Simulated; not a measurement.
The site moment computed for GdSn3, space group Pm-3m.

Computed with an electronic-structure code: LDA with U = 4.8 eV on Gd f; plane-wave spin-polarised DFT, collinear, default PAW files, self-consistent single point. Settings: cutoff 420 eV, 8×4×8 k-mesh, Fermi-Dirac occupations, smearing width 0.1 eV, search for lower states off, initial order antiferro q=(0,1/2,1/2) +-, supercell matrix ([1, 0, 0], [0, 2, 0], [0, 1, 1]), start orbitals atoms, starting moments 7 -7 0 0 0 0 0 0 μB. The program's warnings: filled band counts differ across k points. Functional: LDA with U = 4.8 eV on Gd f. The state is antiferromagnetic and need not be the lowest. The cell is a database entry; whether it is the phase that this substance takes at low temperature was not checked, so the results belong to this structure alone. The program's own search for lower states was off in the run that this rests on. The 4f shell is half filled, so it carries no orbital moment to first order.

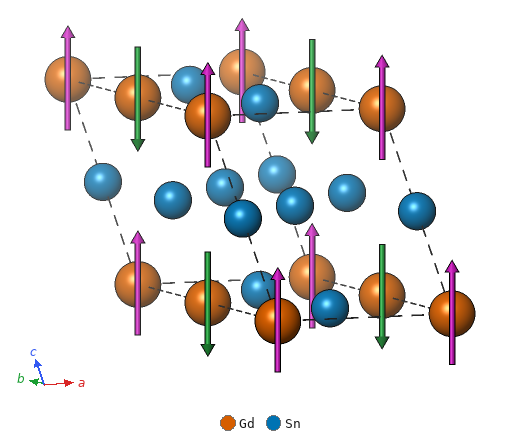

Site moment as arrows, the longest 7.12 μB. Up and down stand for the sign. Arrows give size and sign along the axis of quantisation, drawn up and down the page. The two directions have two colours. Some periodic images of atoms are drawn too.

**Question.** What does this show?

By Hund's rule a half-filled 4f shell holds seven parallel spins, so Gd carries about 7 μB. Opposed moments of equal size cancel, so the cell has no net moment. Symmetry leaves 3 kinds of site among the 8 atoms, and equivalent atoms carry values of equal size. Of the site moment by atom, the largest in size is 7.12 μB, on Gd1.

Cost of the run (SCF, LDA+U, spin-polarised, GdSn3, 8 atoms, k-mesh 8×4×8, cutoff 420 eV): 33 s of wall time on 2 threads of Arm Neoverse V2, shared host.

[Hosts, paths, dates, database ids (printed as entryN), source tags and the programs' standing remarks are cut or masked in the printed files.]

[Where a cell is said to come from a database of computed structures, the database is the Materials Project.]
